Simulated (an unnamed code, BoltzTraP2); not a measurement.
# Band extrema and thermoelectric coefficients of LiVO2, part 3 of 4

Wanted: the gap, valleys, effective masses and constant-relaxation-time transport of LiVO2.

unnamed code; DFT PBEsol+U, scalar-relativistic, plane waves, PAW.

So far, gap on the ground-state mesh (eV): step 2 (a first look on a coarse mesh) 1.64; step 3 (rough relaxation) 1.69; step 4 (relaxing the structure) 1.69; step 5 (tight relaxation) 1.69. The relaxed cell has a = 2.939, c = 14.460 Å (conventional setting).

### Step 6. Band mesh and path

A mesh of 18×18×18 points at fixed density shows where the extrema lie and feeds the interpolation.

Contents of input.yaml:

```yaml
crystal:
  lattice:
    - [1.4695177755, 0.8484264833, 4.8201068156]
    - [-1.4695177755, 0.8484264833, 4.8201068156]
    - [0.0, -1.6968529665, 4.8201068156]
  atoms:
    - { symbol: Li, position: [1.0, 0.0, 0.0] }
    - { symbol: V, position: [0.5, 0.5, 0.5], spin: 1.7 }
    - { symbol: O, position: [0.2434204919, 0.2434204919, 0.2434204919] }
    - { symbol: O, position: [0.7565795081, 0.7565795081, 0.7565795081] }
kpoints:
  mp_grid: { grid: [12, 12, 12] }
  band_path:
    path:
      - [[0.0, 0.0, 0.0], [0.5, 0.5, 0.5], [0.8126784, 0.1873216, 0.5]]
      - [[0.5, -0.1873216, 0.1873216], [0.5, 0.0, 0.0], [0.0, 0.0, 0.0], [0.3436608, -0.3436608, 0.0]]
      - [[0.6563392, 0.0, 0.3436608], [0.5, 0.0, 0.5], [0.0, 0.0, 0.0]]
    npoints: 8
hamiltonian:
  xc: pbesol
  hubbard: { sites: [{ species: V, l: d, u_eff: 3.25 }] }
scf:
  occupations: { method: gaussian, width: 0.01 }
  n_extra_bands: 10
output:
  eigenvalues: true
  populations: true
  boltztrap: { nscf_kmesh: [18, 18, 18] }
magnetization:
  spin_polarized: true
checkpoint:
  read: start.run
  write: ck
  compress: false
  write_wavefunctions: false
  write_every: 100000
```

The run is started by

```sh
$ dft run input.yaml --threads 2 --pin off --max-ram 5120MiB --backend cpu --events-out ev --progress --plain --runs-dir out
```

Numbers of over 12 decimals in the logs are rounded to 6 here.

The program printed:

```text
Warning: checkpoint.read: basis.xc_grid differs: saved 2, current 1 (points along each axis for each point of the dense box; where the key is left out runs that use forces, runs that use the stress, dielectric runs by a finite field, finite-displacement phonons, runs of phonons.displacement_patterns under a GGA or a meta-GGA, phonons by method: dfpt, dielectric runs by the response, runs on support functions, runs on [...]
[...]
Crystal: 4 atoms, lattice volume = 36.058 Å³
Basis set: ecut = 420 eV, 683 PW (Γ), FFT grids on a1−a3, a2−a3, a3
Bands: 24, of which v1, the nominal top of the filled ones, is band 14 counted from 1 (13 counted from 0)
Symmetry: 12 space group operations
[...]
k-points: 189 of 1728
[...]
SCF iter   2: F=-4211.698954 eV  HF=-4211.698954 eV  |F-HF|=1.01e-10  |Δ(HF+E_count)|=   1.72e-9  Δρ=3.51e-7 (↑3.51e-7 ↓3.03e-7)  dr2=5.37e-11  dr2_m=4.12e-12  M=2.000 μB ∫|m|=2.060 μB  ethr=1.00e-12  ⟨swp⟩=3.3  Hψ=19876  notcnv=0
SCF 1 converged in 2 iterations: F = -4211.698954 eV  dr2 = 5.37e-11
[...]
Symmetry: 4 space group operations
k-points: 476 of 1728
[...]
SCF iter   3: F=-4211.698954 eV  HF=-4211.698954 eV  |F-HF|=2.23e-8  |Δ(HF+E_count)|=   6.57e-9  Δρ=6.78e-6 (↑6.78e-6 ↓3.93e-6)  dr2=2.93e-8  dr2_m=1.53e-9  M=2.000 μB ∫|m|=2.060 μB  ethr=3.57e-10  ⟨swp⟩=1.0  Hψ=49504  notcnv=0
an SCF along what the orbitals of the run's state read of its open shells (or to have them read: on a GPU, or by another smearing), with 8 of the crystal's symmetry operations given up (476 k-points in place of 189), reached no lower state that the run goes on to. This is no proof of a minimum
NSCF: frozen V_eff on 59 k-points
[...]
SCF converged after 2 iterations
Magnetization: 2.0000 μB (15.0000 up, 13.0000 down)
Absolute magnetization: 2.0603 μB (∫|ρ↑−ρ↓|, with the PAW one-centre terms)
[...]
Per-site moments (μB) at R_I (Å): [(-0.00170194, 0.881800), (1.547658, 0.836384), (0.00633935, 0.836384), (0.00633935, 0.836384)]
Free energy (F): -4211.698954 eV
[...]
Internal energy: -4211.698954 eV  (E = F + TS)
E sigma→0 (E₀):  -4211.698954 eV
Fermi energy:    10.913035 eV
[...]
--- Band table (eV; the first three rows and the last of 378) ---
  k-point 0 ↑: bands = [... 10 lower, 8.0522, 8.1501, 8.1501, 8.5210, 8.5210, 12.0228, 14.1945, 14.1945, ... 6 higher]
  k-point 1 ↑: bands = [... 10 lower, 7.5204, 7.7132, 8.1129, 8.8344, 8.9303, 12.0417, 13.9850, 14.1740, ... 6 higher]
  k-point 2 ↑: bands = [... 10 lower, 6.5372, 7.2042, 8.0773, 9.0676, 9.3777, 12.0819, 13.7193, 14.1330, ... 6 higher]
  k-point 188 ↓: bands = [... 10 lower, 6.4227, 8.1070, 8.1070, 13.1769, 13.6608, 13.6608, 15.2472, 15.2472, ... 6 higher]
Occupation matrices written to <dir>
--- Löwdin populations: 4 sites ---
  site symbol       q [e]    m [muB]
     0     Li      2.2847     0.0037
     1      V     11.7439     1.9846
     2      O      6.9042     0.0009
     3      O      6.9042     0.0009
  spilling = 0.005824 (of n_electrons = 28.000000)
```

It took 53 s on 2 threads of Intel Xeon Platinum 8488C (Sapphire Rapids), shared host; peak memory 2.1 GiB.

Numbers from this step:

```yaml
free_energy: -4211.6990 eV
```

The electronic bands at the labelled points (eV, zero at the Fermi level of the run; # counts the bands kept):

| point | up #5 | up #6 | up #7 | up #8 | down #4 | down #5 | down #6 | down #7 |
| --- | --- | --- | --- | --- | --- | --- | --- | --- |
| Γ | -2.39 | -2.39 | 1.11 | 3.28 | -2.72 | -2.72 | 2.37 | 2.76 |
| T | -2.36 | -2.36 | 1.08 | 3.27 | -2.81 | -2.81 | 2.26 | 2.75 |
| H2 | -0.92 | -0.89 | 0.84 | 3.13 | -4.19 | -3.80 | 2.16 | 3.42 |
| jump to H0 | -0.92 | -0.89 | 0.84 | 3.13 | -4.19 | -3.80 | 2.16 | 3.42 |
| L | -1.58 | -1.04 | 1.18 | 3.18 | -3.95 | -3.54 | 1.60 | 3.52 |
| Γ | -2.39 | -2.39 | 1.11 | 3.28 | -2.72 | -2.72 | 2.37 | 2.76 |
| S0 | -0.92 | -0.85 | 0.84 | 3.12 | -4.23 | -3.86 | 2.18 | 3.51 |
| jump to S2 | -0.92 | -0.85 | 0.84 | 3.12 | -4.23 | -3.86 | 2.18 | 3.51 |
| F | -1.99 | -1.03 | 1.15 | 3.44 | -3.86 | -3.86 | 1.27 | 3.51 |
| Γ | -2.39 | -2.39 | 1.11 | 3.28 | -2.72 | -2.72 | 2.37 | 2.76 |

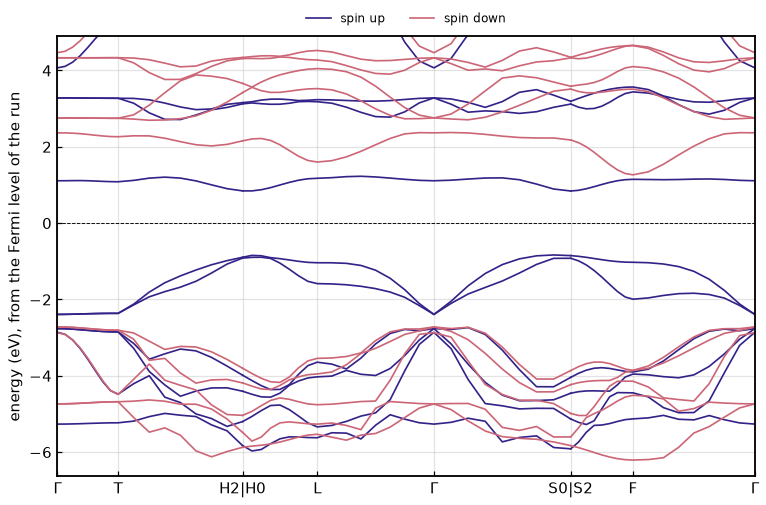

Electronic bands along the path; the two colours are the two spins.

No band crosses the Fermi level on this path.

### Step 7. Search between mesh points

An extremum need not lie on a mesh point. Small steps around each candidate give slope and curvature, and a Newton step moves towards the true extremum.

input.yaml, the sections that differ from step 6:

```yaml
kpoints:
  mp_grid: { grid: [12, 12, 12] }
output:
  eigenvalues: true
  populations: true
  eigenstates:
    kpoints:
      - [0.0, 0.333333333, -0.333333333]
      - [0.016284053, 0.317049281, -0.333333333]
      - [0.009401602, 0.342734936, -0.352136538]
      - [0.053412674, 0.386746007, -0.27992066]
      - [0.018162501, 0.328466706, -0.346629207]
      - [0.004866627, 0.315170833, -0.32003746]
      - [0.049283028, 0.359587233, -0.29556487]
      - [-0.0262539, 0.284050306, -0.371101797]
      [... 30 more points cut here ...]
# crystal, hamiltonian, scf, magnetization, checkpoint: as in step 6
```

The program printed:

```text
[...]
Crystal: 4 atoms, lattice volume = 36.058 Å³
Basis set: ecut = 420 eV, 683 PW (Γ), FFT grids on a1−a3, a2−a3, a3
Bands: 24, of which v1, the nominal top of the filled ones, is band 14 counted from 1 (13 counted from 0)
Symmetry: 12 space group operations
[...]
k-points: 189 of 1728
[...]
SCF iter   2: F=-4211.698954 eV  HF=-4211.698954 eV  |F-HF|=1.01e-10  |Δ(HF+E_count)|=   1.72e-9  Δρ=3.51e-7 (↑3.51e-7 ↓3.03e-7)  dr2=5.37e-11  dr2_m=4.12e-12  M=2.000 μB ∫|m|=2.060 μB  ethr=1.00e-12  ⟨swp⟩=3.3  Hψ=19876  notcnv=0
SCF 1 converged in 2 iterations: F = -4211.698954 eV  dr2 = 5.37e-11
[...]
Symmetry: 4 space group operations
k-points: 476 of 1728
[...]
SCF iter   3: F=-4211.698954 eV  HF=-4211.698954 eV  |F-HF|=2.23e-8  |Δ(HF+E_count)|=   6.57e-9  Δρ=6.78e-6 (↑6.78e-6 ↓3.93e-6)  dr2=2.93e-8  dr2_m=1.53e-9  M=2.000 μB ∫|m|=2.060 μB  ethr=3.57e-10  ⟨swp⟩=1.0  Hψ=49504  notcnv=0
[...]
SCF converged after 2 iterations
Magnetization: 2.0000 μB (15.0000 up, 13.0000 down)
Absolute magnetization: 2.0603 μB (∫|ρ↑−ρ↓|, with the PAW one-centre terms)
[...]
Per-site moments (μB) at R_I (Å): [(-0.00170194, 0.881800), (1.547658, 0.836384), (0.00633935, 0.836384), (0.00633935, 0.836384)]
Free energy (F): -4211.698954 eV
[...]
Internal energy: -4211.698954 eV  (E = F + TS)
E sigma→0 (E₀):  -4211.698954 eV
Fermi energy:    10.913035 eV
[...]
--- Band table (eV; the first three rows and the last of 378) ---
  k-point 0 ↑: bands = [... 10 lower, 8.0522, 8.1501, 8.1501, 8.5210, 8.5210, 12.0228, 14.1945, 14.1945, ... 6 higher]
  k-point 1 ↑: bands = [... 10 lower, 7.5204, 7.7132, 8.1129, 8.8344, 8.9303, 12.0417, 13.9850, 14.1740, ... 6 higher]
  k-point 2 ↑: bands = [... 10 lower, 6.5372, 7.2042, 8.0773, 9.0676, 9.3777, 12.0819, 13.7193, 14.1330, ... 6 higher]
  k-point 188 ↓: bands = [... 10 lower, 6.4227, 8.1070, 8.1070, 13.1769, 13.6608, 13.6608, 15.2472, 15.2472, ... 6 higher]
Occupation matrices written to <dir>
--- Löwdin populations: 4 sites ---
  site symbol       q [e]    m [muB]
     0     Li      2.2847     0.0037
     1      V     11.7439     1.9846
     2      O      6.9042     0.0009
     3      O      6.9042     0.0009
  spilling = 0.005824 (of n_electrons = 28.000000)
```

Elapsed: 47 s, on 2 threads; peak memory 2.1 GiB; 88 s of CPU time.

The cell carries a net spin moment of 2.00 μB and an absolute one of 2.06 μB.

### Step 8. Locating the extrema

input.yaml, the sections that differ from step 7:

```yaml
output:
  eigenvalues: true
  populations: true
  eigenstates:
    kpoints:
      - [0.0, 0.340105312, -0.340105312]
      - [0.005428018, 0.334677295, -0.340105312]
      - [0.003133867, 0.34323918, -0.346373047]
      - [0.017804225, 0.357909537, -0.322301088]
      - [0.006054167, 0.338483103, -0.34453727]
      - [0.001622209, 0.334051145, -0.335673354]
      - [0.016427676, 0.348856612, -0.327515824]
      - [-0.0087513, 0.323677636, -0.3526948]
      [... 30 more points cut here ...]
# crystal, kpoints, hamiltonian, scf, magnetization, checkpoint: as in step 7
```

The program printed:

```text
[...]
Crystal: 4 atoms, lattice volume = 36.058 Å³
Basis set: ecut = 420 eV, 683 PW (Γ), FFT grids on a1−a3, a2−a3, a3
Bands: 24, of which v1, the nominal top of the filled ones, is band 14 counted from 1 (13 counted from 0)
Symmetry: 12 space group operations
[...]
k-points: 189 of 1728
[...]
k-point 188 ↓: bands = [... 10 lower, 6.4227, 8.1070, 8.1070, 13.1769, 13.6608, 13.6608, 15.2472, 15.2472, ... 6 higher]
Occupation matrices written to <dir>
--- Löwdin populations: 4 sites ---
  site symbol       q [e]    m [muB]
     0     Li      2.2847     0.0037
     1      V     11.7439     1.9846
     2      O      6.9042     0.0009
     3      O      6.9042     0.0009
  spilling = 0.005824 (of n_electrons = 28.000000)
[key lines of the parts left out:]
SCF converged after 2 iterations
Magnetization: 2.0000 μB (15.0000 up, 13.0000 down)
Free energy (F): -4211.698954 eV
Fermi energy:    10.913035 eV
```

Wall time 48 s (2 threads); peak memory 2.1 GiB; 91 s of CPU time.

The cell carries a net spin moment of 2.00 μB and an absolute one of 2.06 μB.

### Step 9. Effective masses

The curvature is taken from levels at small steps around each extremum, in 13 directions and at two step lengths.

input.yaml, the sections that differ from step 8:

```yaml
output:
  eigenvalues: true
  populations: true
  eigenstates:
    kpoints:
      - [0.0, 0.340095234, -0.340095234]
      - [0.001871048, 0.338224185, -0.340095234]
      - [0.00108025, 0.341175484, -0.342255734]
      - [0.006137151, 0.346232384, -0.333958083]
      - [0.002086883, 0.339536055, -0.341622938]
      - [0.000559179, 0.33800835, -0.338567529]
      - [0.005662652, 0.343111824, -0.335755613]
      - [-0.00301659, 0.334432582, -0.344434854]
      [... 204 more points cut here ...]
# crystal, kpoints, hamiltonian, scf, magnetization, checkpoint: as in step 8
```

The program printed:

```text
[...]
Crystal: 4 atoms, lattice volume = 36.058 Å³
Basis set: ecut = 420 eV, 683 PW (Γ), FFT grids on a1−a3, a2−a3, a3
Bands: 24, of which v1, the nominal top of the filled ones, is band 14 counted from 1 (13 counted from 0)
Symmetry: 12 space group operations
[...]
k-points: 189 of 1728
[...]
SCF iter   2: F=-4211.698954 eV  HF=-4211.698954 eV  |F-HF|=1.01e-10  |Δ(HF+E_count)|=   1.72e-9  Δρ=3.51e-7 (↑3.51e-7 ↓3.03e-7)  dr2=5.37e-11  dr2_m=4.12e-12  M=2.000 μB ∫|m|=2.060 μB  ethr=1.00e-12  ⟨swp⟩=3.3  Hψ=19876  notcnv=0
SCF 1 converged in 2 iterations: F = -4211.698954 eV  dr2 = 5.37e-11
[...]
Symmetry: 4 space group operations
k-points: 476 of 1728
[...]
SCF iter   3: F=-4211.698954 eV  HF=-4211.698954 eV  |F-HF|=2.23e-8  |Δ(HF+E_count)|=   6.57e-9  Δρ=6.78e-6 (↑6.78e-6 ↓3.93e-6)  dr2=2.93e-8  dr2_m=1.53e-9  M=2.000 μB ∫|m|=2.060 μB  ethr=3.57e-10  ⟨swp⟩=1.0  Hψ=49504  notcnv=0
[...]
SCF converged after 2 iterations
Magnetization: 2.0000 μB (15.0000 up, 13.0000 down)
Absolute magnetization: 2.0603 μB (∫|ρ↑−ρ↓|, with the PAW one-centre terms)
[...]
Per-site moments (μB) at R_I (Å): [(-0.00170194, 0.881800), (1.547658, 0.836384), (0.00633935, 0.836384), (0.00633935, 0.836384)]
Free energy (F): -4211.698954 eV
[...]
Internal energy: -4211.698954 eV  (E = F + TS)
E sigma→0 (E₀):  -4211.698954 eV
Fermi energy:    10.913035 eV
[...]
--- Band table (eV; the first three rows and the last of 378) ---
  k-point 0 ↑: bands = [... 10 lower, 8.0522, 8.1501, 8.1501, 8.5210, 8.5210, 12.0228, 14.1945, 14.1945, ... 6 higher]
  k-point 1 ↑: bands = [... 10 lower, 7.5204, 7.7132, 8.1129, 8.8344, 8.9303, 12.0417, 13.9850, 14.1740, ... 6 higher]
  k-point 2 ↑: bands = [... 10 lower, 6.5372, 7.2042, 8.0773, 9.0676, 9.3777, 12.0819, 13.7193, 14.1330, ... 6 higher]
  k-point 188 ↓: bands = [... 10 lower, 6.4227, 8.1070, 8.1070, 13.1769, 13.6608, 13.6608, 15.2472, 15.2472, ... 6 higher]
Occupation matrices written to <dir>
--- Löwdin populations: 4 sites ---
  site symbol       q [e]    m [muB]
     0     Li      2.2847     0.0037
     1      V     11.7439     1.9846
     2      O      6.9042     0.0009
     3      O      6.9042     0.0009
  spilling = 0.005824 (of n_electrons = 28.000000)
```

It took 46 s on 2 threads; peak memory 2.1 GiB.

This step gave:

| Property | Result |
| --- | --- |
| gap | 1.676 eV |
| least direct gap at the extrema | 1.690 eV |

Principal masses from central differences at 0.008 and 0.03 1/Å; none where several bands meet, where no mass tensor could be fitted or where the gap at the point is too small for a parabola. Band extrema:

| band | point | k1 | k2 | k3 | valleys in the zone | degeneracy | E - E_VBM (eV) | direct gap there (eV) | m1 (m_e) | m2 (m_e) | m3 (m_e) | DOS mass of one valley (m_e) | conductivity mass (m_e) | non-parabolicity (1/eV) |
| --- | --- | --- | --- | --- | --- | --- | --- | --- | --- | --- | --- | --- | --- | --- |
| conduction | Γ-S_0 0.99 | 0 | 0.3401 | -0.3401 | 6 | 1 | 1.676 | 1.69 | - | - | - | - | - | - |
| conduction | T | -0.5 | -0.5 | -0.5 | 1 | 1 | 1.918 | 3.448 | 2.61 | 2.61 | 9.39 | 4 | 3.44 | - |
| conduction | Γ | 0 | 0 | 0 | 1 | 1 | 1.944 | 3.502 | 7.68 | 7.68 | 15.8 | 9.76 | 9.27 | - |
| valence | Γ-S_0 0.88 | 0 | 0.3022 | -0.3022 | 6 | 1 | 0 | 1.724 | 1.41 | 6.94 | 12 | 4.9 | 3.2 | - |

Cartesian directions of the cell. Directional masses, by row:

| band | point | branch from the edge | offset from the edge (eV) | m along 100 (m_e) | m along 010 (m_e) | m along 001 (m_e) | m along 110 (m_e) | m along 101 (m_e) | m along 011 (m_e) | m along 111 (m_e) |
| --- | --- | --- | --- | --- | --- | --- | --- | --- | --- | --- |
| conduction | Γ-S_0 0.99 | 1 | 0 | 2.32 | 2.05 | - | 2.44 | 6.49 | 4.75 | 4.83 |
| conduction | T | 1 | 0 | 2.61 | 2.61 | 9.4 | 2.61 | 4.08 | 4.08 | 3.44 |
| conduction | Γ | 1 | 0 | 7.67 | 7.67 | 15.6 | 7.67 | 10.4 | 10.2 | 9.32 |
| valence | Γ-S_0 0.88 | 1 | 0 | 1.78 | 3.51 | 11.4 | 1.51 | 2.57 | 4.45 | 1.87 |
| valence | Γ-S_0 0.88 | 2 | 0.0859 | 2.61 | 1.82 | 21.3 | 3.09 | 2.83 | 2.66 | 2.67 |

The band alignment (eV, zero at the valence-band maximum):

|  | energy (eV) |
| --- | --- |
| conduction Γ-S_0 0.99 | 1.68 |
| conduction T | 1.92 |
| conduction Γ | 1.94 |
| valence Γ-S_0 0.88 | 0.00 |
| valence Γ-S_0 0.88 | -0.09 |

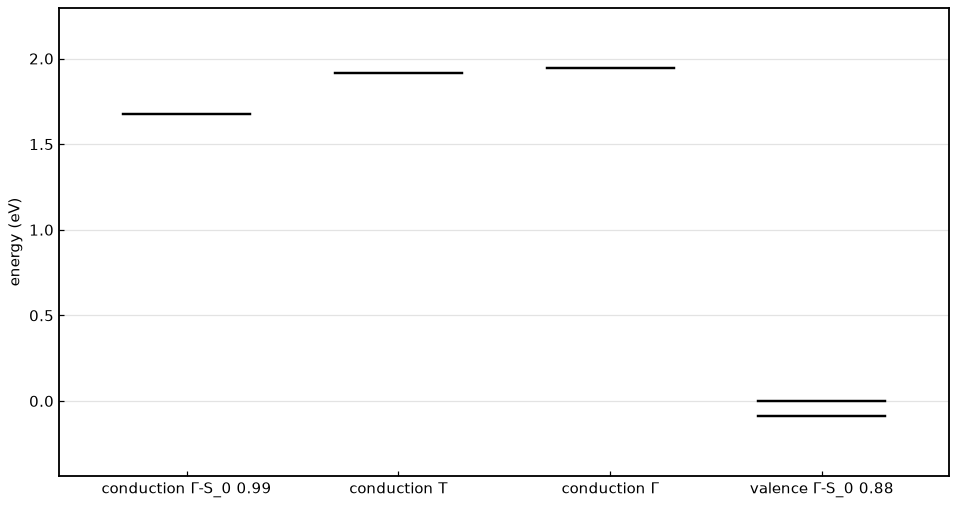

Band alignment.

The refined gap is 1.676 eV, 11 meV under the value on the ground-state mesh, which misses an extremum.

[end of part 3 of 4]

[Launcher and loader lines and one remark on files are left out of these logs.]

[Logs are printed without paths, hosts, clocks, repeated set-up lines and the standing remarks that a program may print on its own settings, such as how far it seeks lower states.]

[Hosts, paths, dates, database ids (printed as entryN), source tags and the programs' standing remarks are cut or masked in the printed files.]
